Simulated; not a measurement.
# Electron–phonon scattering in BaSi2 (P-3m1), part 2 of 3

The plan: relax BaSi2 (P-3m1), check its phonons, and, if the lattice is stable, compute its Eliashberg function and ρ(T).

DFT PBEsol, scalar-relativistic, plane waves, PAW; PAW set soft_1.

So far. Step 2 (Relaxing cell and atoms): The largest force is now 1.0e-3 eV/Å and the largest stress component 0.023 GPa. Step 3 (Tight relaxation): The largest force is now 4.5e-4 eV/Å and the largest stress component 0.0032 GPa, small enough for phonons. The relaxed cell has a = 4.032, c = 5.214 Å (conventional setting).

## (4) Coupling and resistivity: q 3×3×2, k 6×6×4, scattering 12×12×8

Phonons, couplings and the Boltzmann equation in one run.

Contents of input.yaml:

```yaml
crystal:
  lattice:
    - [4.0319218116, 0.0, 0.0]
    - [-2.0159609058, 3.4917467149, 0.0]
    - [0.0, 0.0, 5.2143212247]
  atoms:
    - { symbol: Ba, position: [0.0, 0.0, 0.0] }
    - { symbol: Si, position: [0.3333333333, 0.6666666667, 0.4390770666] }
    - { symbol: Si, position: [0.6666666667, 0.3333333333, 0.5609229334] }
kpoints:
  mp_grid: { grid: [6, 6, 4] }
hamiltonian:
  xc: pbesol
  pseudopotentials: { kind: paw, paw: { folder: soft_1 }, xc_functional: pbe }
scf:
  occupations: { method: methfessel_paxton, width: 0.2 }
output:
  eigenvalues: true
phonons:
  method: dfpt
  qmesh: [3, 3, 2]
  temperatures: { t_max: 1000, t_step: 50 }
  qpath:
    path:
      - [[0.0, 0.0, 0.0], [0.5, 0.0, 0.0], [0.33333333, 0.33333333, 0.0], [0.0, 0.0, 0.0], [0.0, 0.0, 0.5], [0.5, 0.0, 0.5], [0.33333333, 0.33333333, 0.5], [0.0, 0.0, 0.5]]
      - [[0.5, 0.0, 0.5], [0.5, 0.0, 0.0]]
    npoints: 6
  electrical_resistivity:
    mesh: [12, 12, 8]
    temperatures: [20.0, 50.0, 80.0, 100.0, 150.0, 200.0, 273.0, 300.0, 400.0, 500.0, 600.0, 800.0]
  superconductivity: { mesh: [12, 12, 8] }
```

Run with:

```console
$ dft run input.yaml --threads 16 --pin off --max-ram 92160MiB --backend cuda --events-out ev --progress --plain --runs-dir out --max-vram 78GiB
```

Numbers of over 12 decimals in the logs are rounded to 6 here.

Output:

```text
Warning: phonons: the dynamical matrix that this run interpolates holds no multipole term above the dipole-dipole one, and a site of this crystal is no centre of inversion, so its interpolated transverse optical and acoustic branches and sound speeds can stay off near Gamma, and the density of states and the thermodynamics with them. What a run solves at a wave vector of phonons.qpoints, Gamma apart, where the deck admits one, is free of this, and under fd what a larger phonons.supercell samples
[...]
Crystal: 3 atoms, lattice volume = 73.410 Å³
Basis set: ecut = 420 eV, 1421 PW (Γ), exchange–correlation on 54×54×72 points (8 copies of the dense FFT grid, shifted against one another)
Bands: 13, of which v1, the nominal top of the filled ones, is band 9 counted from 1 (8 counted from 0)
Symmetry: 12 space group operations
k-points: 24 of 144
[...]
SCF iter   1: F=—  HF=-7107.540626 eV  |F-HF|=—  |Δ(HF+E_count)|=         —  Δρ=2.92e-2  dr2=1.63e0  ethr=3.10e-3  ⟨swp⟩=7.9  Hψ=2407  notcnv=0
[...]
SCF iter   2: F=—  HF=-7107.255457 eV  |F-HF|=—  |Δ(HF+E_count)|=   2.85e-1  S|Δr|=    0.00e0  Δρ=1.82e-2  dr2=6.46e-1  ethr=3.10e-3  ⟨swp⟩=2.2  Hψ=561  notcnv=0
[...]
SCF iter   9: F=-7107.071750 eV  HF=-7107.071750 eV  |F-HF|=1.82e-12  |Δ(HF+E_count)|=  1.82e-12  S|Δr|=    0.00e0  Δρ=4.95e-8  dr2=3.74e-12  ethr=1.00e-12  ⟨swp⟩=7.4  Hψ=2394  notcnv=0
SCF 1 converged in 9 iterations: F = -7107.071750 eV  dr2 = 3.74e-12
[...]
SCF iter   1: F=—  HF=-7107.071750 eV  |F-HF|=—  |Δ(HF+E_count)|=         —  Δρ=2.00e-7  dr2=4.91e-11  ethr=2.49e-8  ⟨swp⟩=4.0  Hψ=3412  notcnv=0
eigensolver tolerance schedule: the retry pair's looser diagonalisation over-reported the residual by 91193.27 of it (diagonalisation noise at 2.73 of the residual, at the tolerance the schedule requests for it); recorded, not acted on — ethr = c·dr2/N_el stays at c = 1.0e-1
[...]
SCF iter   2: F=—  HF=-7107.071750 eV  |F-HF|=—  |Δ(HF+E_count)|=   3.60e-9  S|Δr|=    0.00e0  Δρ=1.50e-7  dr2=5.28e-11  ethr=1.00e-12  ⟨swp⟩=3.4  Hψ=662  notcnv=0
[...]
SCF 2 converged in 3 iterations: F = -7107.071750 eV  dr2 = 6.66e-12
[...]
SCF 3 converged in 9 iterations: F = -7107.071750 eV  dr2 = 3.76e-12
[...]
SCF converged after 9 iterations
[...]
50.00      1.2149e0              no      1.0163e0      1.0163e0      1.6121e0        1.7178e0          1.1773e0
     80.00      3.9357e0              no      3.2479e0      3.2479e0      5.3113e0        4.6722e0          3.8080e0
    100.00      6.2015e0              no      5.0973e0      5.0973e0      8.4100e0        6.9567e0          6.0264e0
    150.00      1.2294e1              no      1.0086e1      1.0086e1      1.6708e1        1.2951e1          1.2035e1
    200.00      1.8342e1              no      1.5059e1      1.5059e1      2.4907e1        1.8924e1          1.8016e1
    273.00      2.6827e1              no      2.2029e1      2.2029e1      3.6421e1        2.7404e1          2.6405e1
    300.00      2.9928e1              no      2.4567e1      2.4567e1      4.0652e1        3.0478e1          2.9472e1
    400.00      4.0989e1              no      3.3583e1      3.3583e1      5.5801e1        4.1675e1          4.0406e1
    500.00      5.1843e1              no      4.2354e1      4.2354e1      7.0822e1        5.2700e1          5.1142e1
    600.00      6.2600e1              no      5.0976e1      5.0976e1      8.5848e1        6.3659e1          6.1789e1
    800.00      8.4025e1              no      6.7923e1      6.7923e1      1.1623e2        8.5568e1          8.3024e1
  mean free path at 20 K (of a tensor a third of its trace): 8206 nm by what each carries, 5716 by the Fermi surface alone
[...]
Hall coefficient in a weak field at 150 K (a third of the trace): -1.514e-10 m³/C (as a tensor it moves by 34.6 % between the two finest meshes); by each state's relaxation time: -1.326e-10 m³/C; by a constant relaxation time: -2.271e-10 m³/C
[...]
the resistivity times a path that all electrons share, by the Fermi surface of the deck's mesh alone (a third of the trace): 2.326e-15 Ω·m²
  not converged in the mesh (λ; λ_tr; the resistivity at 20 K by 15.61 %; the resistivity at 50 K by 31.77 %; the resistivity at 80 K by 24.95 %; the resistivity at 100 K by 24.59 %; the resistivity at 150 K by 22.12 %; the resistivity at 200 K by 21.54 %; the resistivity at 273 K by 21.28 %; the resistivity at 300 K by 23.94 %; the resistivity at 400 K by 24.03 %; the resistivity at 500 K by 24.51 %; the resistivity [...]
  vibrations of 18 cells: unjudged by the run; compare a larger repeat
  the changes of the potential over all sites missed a rigid shift's by 0.00 % (the site terms' by 0.01 %)
  at the force constants' own smearing the fine mesh and the k-points of their solves give squared frequencies that differ by 28.1 % of the larger at the most, at (0, 0, 0)
--- Superconductivity: potentials and phonons of a 3×3×2 supercell ---
           mesh         λ    ħω_log (meV)  μ* declared at (meV)
        12×12×8    0.6383          21.342               28.127
          6×6×4    0.2805          20.328               26.204
  λ by the species' shares of the modes' patterns: Ba 0.1798, Si 0.4585
  with the Fermi level up to 51.7 meV (the hardest mode) off, states and modes as they are: density of states 0.4607 to 1.0196 /eV of one spin and cell, λ 0.3486 to 0.6383
  transition temperature on the deck's mesh (K), isotropic and anisotropic, restricted to the Fermi surface (FSR) and over the full bandwidth (FBW), and the last with the density of states resolved in a narrower window:
        μ*   McMillan   Allen–Dynes      iso. FSR      iso. FBW    aniso. FSR    aniso. FBW  narrow window
      0.08      8.120         8.434         7.697         3.533         8.372         4.925          4.842
      0.10      6.775         7.012         6.233         2.968         6.914         4.264          4.194
      0.12      5.533         5.708         4.942         2.429         5.618         3.627          3.576
      0.13      4.953         5.104         4.361         2.172         5.031         3.317          3.278
      0.14      4.404         4.532         3.824         1.924         4.483         3.015          2.988
      0.16      3.400         3.491         2.878         1.458         3.505         2.435          2.435
      0.20      1.796         1.837         1.470         0.692         1.995         1.401          1.458
  isotope coefficients −∂ln Tc/∂ln M under μ* = 0.13, the force constants as they are, of the isotropic transitions restricted to the Fermi surface and over the full bandwidth: Ba 0.155 and 0.096, Si 0.237 and 0.085
  gaps at the Fermi level over the full bandwidth under μ* = 0.1, 1.066 K: 0.567 to 0.958 meV
[...]
not converged in the mesh (λ, the transition temperature): between neighbouring meshes, the two finest first, λ moves by 56.05 % and the anisotropic transition temperature over the full bandwidth at μ* = 0.13 by (not known); converged means that the two finest part by at most 2.00 % and 5.00 %
  vibrations of 18 cells: unjudged by the run; compare a larger repeat
[...]
```

It took 29 s on 1 × NVIDIA GB200 with 16 threads of Arm Neoverse V2, shared host; peak memory 3.7 GiB; 3.5 min of CPU time.

Numbers from this step:

```yaml
zero_point_energy: 0.1107 eV/cell
share_of_imaginary_modes_in_the_plain_interpolation_between_solved_wavevectors: 0
highest_frequency_solved_or_plainly_interpolated: 418.1 cm⁻¹
debye_temperature_second_moment: 425 K
resistivity_at_300_k: 29.93 μΩ cm, mean of the axes
coupling_constant_lambda: 0.6383
density_of_states_at_the_fermi_level: 1.02 states/eV a spin and cell
log_mean_phonon_energy_omega_log: 21.34 meV
transport_coupling_constant_lambda_tr: 0.7887, 0.7887, 0.8403 (xx, yy, zz)
drude_plasma_energy: 4.053, 4.053, 3.316 eV (xx, yy, zz)
resistivity_times_mean_free_path: 21.47, 21.47, 26.83 × 10⁻¹⁶ Ω m² (xx, yy, zz)
second_moment_phonon_energy_omega: 28.13 meV
```

Phonon-limited, linearised Boltzmann equation on a 12x12x8 mesh. Resistivity against temperature; values in μΩ cm:

```tsv
temperature (K)	along x	along z
20	0.0361	0.0511
50	1.02	1.61
80	3.25	5.31
100	5.10	8.41
150	10.1	16.7
200	15.1	24.9
273	22.0	36.4
300	24.6	40.6
400	33.6	55.8
500	42.4	70.8
600	51.0	85.8
800	67.9	116
```

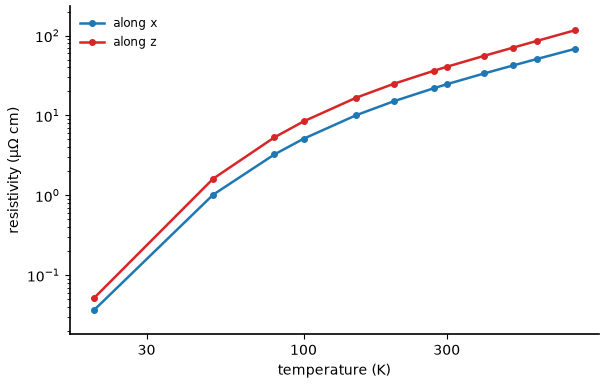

Resistivity, plotted against temperature.

The run reports squared frequencies that differ by up to 28 % between the solve mesh and the fine mesh. By its own test the run is not converged in the mesh. λ = 0.638 and 29.9 μΩ cm at 300 K. The run's own test puts 24 % between its two finest meshes on the component of the resistivity at 300 K that moves most, so it is not converged. By the run's own test λ moves by 56 % between its two finest scattering meshes.

## (5) Electron–phonon run: q 3×3×2, k 9×9×6, scattering 12×12×8

The next rung changes the k mesh of the density and its response.

Changes to input.yaml since step 4:

```diff
@@ -10,3 +10,3 @@
 kpoints:
-  mp_grid: { grid: [6, 6, 4] }
+  mp_grid: { grid: [9, 9, 6] }
 hamiltonian:
```

The mesh is denser.

Output:

```text
[...]
Crystal: 3 atoms, lattice volume = 73.410 Å³
Basis set: ecut = 420 eV, 1421 PW (Γ), exchange–correlation on 54×54×72 points (8 copies of the dense FFT grid, shifted against one another)
Bands: 13, of which v1, the nominal top of the filled ones, is band 9 counted from 1 (8 counted from 0)
Symmetry: 12 space group operations
k-points: 62 of 486
[...]
0.12      6.392         6.611         5.775         2.802         6.456         4.029          3.972
      0.13      5.780         5.970         5.150         2.531         5.828         3.710          3.665
      0.14      5.195         5.358         4.566         2.268         5.237         3.399          3.365
      0.16      4.112         4.231         3.523         1.770         4.172         2.797          2.791
      0.20      2.326         2.384         1.920         0.919         2.485         1.703          1.757
[...]
vibrations of 18 cells: unjudged by the run; compare a larger repeat
[...]
[key lines of the parts left out:]
SCF converged after 10 iterations
```

It took 31 s on 1 × NVIDIA GB200 with 16 threads; peak memory 3.7 GiB; 3.7 min of CPU time.

This step gave:

```yaml
zero_point_energy: 0.1102 eV/cell
highest_frequency_solved_or_plainly_interpolated: 418.6 cm⁻¹
debye_temperature_second_moment: 422 K
resistivity_at_300_k: 30.58 μΩ cm, mean of the axes
coupling_constant_lambda: 0.6718
density_of_states_at_the_fermi_level: 1.025 states/eV a spin and cell
log_mean_phonon_energy_omega_log: 21.13 meV
transport_coupling_constant_lambda_tr: 0.8187, 0.8187, 0.8754 (xx, yy, zz)
drude_plasma_energy: 4.115, 4.115, 3.308 eV (xx, yy, zz)
resistivity_times_mean_free_path: 21.03, 21.03, 26.98 × 10⁻¹⁶ Ω m² (xx, yy, zz)
second_moment_phonon_energy_omega: 27.72 meV
```

By its own test the run is not converged in the mesh. λ = 0.672 and 30.6 μΩ cm at 300 K, against 0.638 and 29.9 in the run with q 3×3×2, k 6×6×4, scattering 12×12×8 (+5.2 % and +2.2 %). The run's own test puts 19 % between its two finest meshes on the component of the resistivity at 300 K that moves most, more than that change; on the next coarser mesh the mean ρ changes by +0.6 % between the two runs, against +2.2 % on the finest. By the run's own test λ moves by 57 % between its two finest scattering meshes.

## (6) Coupling and resistivity: q 3×3×3, k 9×9×6, scattering 18×18×12

The next rung changes the q mesh, which sets the reach of the force constants and couplings; the scattering mesh, which samples the Fermi surface.

Changes to input.yaml since step 5:

```diff
@@ -20,3 +20,3 @@
   method: dfpt
-  qmesh: [3, 3, 2]
+  qmesh: [3, 3, 3]
   temperatures: { t_max: 1000, t_step: 50 }
@@ -28,4 +28,4 @@
   electrical_resistivity:
-    mesh: [12, 12, 8]
+    mesh: [18, 18, 12]
     temperatures: [20.0, 50.0, 80.0, 100.0, 150.0, 200.0, 273.0, 300.0, 400.0, 500.0, 600.0, 800.0]
-  superconductivity: { mesh: [12, 12, 8] }
+  superconductivity: { mesh: [18, 18, 12] }
```

Output:

```text
[...]
Crystal: 3 atoms, lattice volume = 73.410 Å³
Basis set: ecut = 420 eV, 1421 PW (Γ), exchange–correlation on 54×54×72 points (8 copies of the dense FFT grid, shifted against one another)
Bands: 13, of which v1, the nominal top of the filled ones, is band 9 counted from 1 (8 counted from 0)
Symmetry: 12 space group operations
k-points: 62 of 486
[...]
0.12      2.063         2.107         1.785         1.314         1.878         1.468          1.470
      0.13      1.724         1.759         1.471         1.085         1.558         1.224          1.229
      0.14      1.419         1.446         1.196         0.881         1.277         1.006          1.014
      0.16      0.912         0.928         0.756         0.548         0.824         0.643          0.656
      0.20      0.282         0.286         0.237         0.152         0.277         0.196          0.210
[...]
vibrations of 27 cells: unjudged by the run; compare a larger repeat
[...]
[key lines of the parts left out:]
SCF converged after 10 iterations
```

Elapsed: 59 s, on 1 × NVIDIA GB200 with 16 threads; peak memory 4.7 GiB.

This step gave:

```yaml
highest_frequency_solved_or_plainly_interpolated: 418.3 cm⁻¹
resistivity_at_300_k: 28.62 μΩ cm, mean of the axes
coupling_constant_lambda: 0.5012
density_of_states_at_the_fermi_level: 0.6583 states/eV a spin and cell
log_mean_phonon_energy_omega_log: 19.98 meV
transport_coupling_constant_lambda_tr: 0.5065, 0.5065, 0.5533 (xx, yy, zz)
drude_plasma_energy: 4.33, 4.33, 3.335 eV (xx, yy, zz)
resistivity_times_mean_free_path: 19.17, 19.17, 27.23 × 10⁻¹⁶ Ω m² (xx, yy, zz)
second_moment_phonon_energy_omega: 25.81 meV
```

Some points of the scattering mesh along the symmetry lines, up to three branches each (those of largest λ), at most 39 rows; the frequencies are those of the scattering step, which can differ from the solved and plainly interpolated ones; single rows converge slowly. Mode couplings:

```tsv
q1	q2	q3	branch	ħω (meV)	λ_q	half width (meV)
0.2778	0.2778	0	1	9.46	0.0746	0.0138
0.2778	0.2778	0	2	10.37	0.0985	0.0219
0.2778	0.2778	0	5	22.01	0.0858	0.0859
0	0	0.25	3	7.45	0.0987	0.0113
0	0	0.25	6	21.09	0.142	0.131
0	0	0.25	7	25.43	0.112	0.149
0.4444	0.1111	0.5	1	9.46	0.0375	0.00693
0.4444	0.1111	0.5	5	22.01	0.0632	0.0633
0.4444	0.1111	0.5	6	22.24	0.0645	0.066
0	0	0.5	1	9.93	0.246	0.0502
0	0	0.5	7	24.55	0.163	0.203
0	0	0.5	8	51.45	0.0242	0.133
0.5	0	0	1	11.07	0.0548	0.0139
0.5	0	0	5	21.04	1.84	1.69
0.5	0	0	8	40.87	0.692	2.39
```

By its own test the run is not converged in the mesh. λ = 0.501 and 28.6 μΩ cm at 300 K, against 0.672 and 30.6 in the run with q 3×3×2, k 9×9×6, scattering 12×12×8 (-25.4 % and -6.4 %). The run's own test puts 16 % between its two finest meshes on the component of the resistivity at 300 K that moves most, more than that change. By the run's own test λ moves by 25 % between its two finest scattering meshes.

[end of part 2 of 3]

[Logs are printed without paths, hosts, clocks, repeated set-up lines and the standing remarks that a program may print on its own settings, such as how far it seeks lower states.]

[Hosts, paths, dates, database ids (printed as entryN), source tags and the programs' standing remarks are cut or masked in the printed files.]
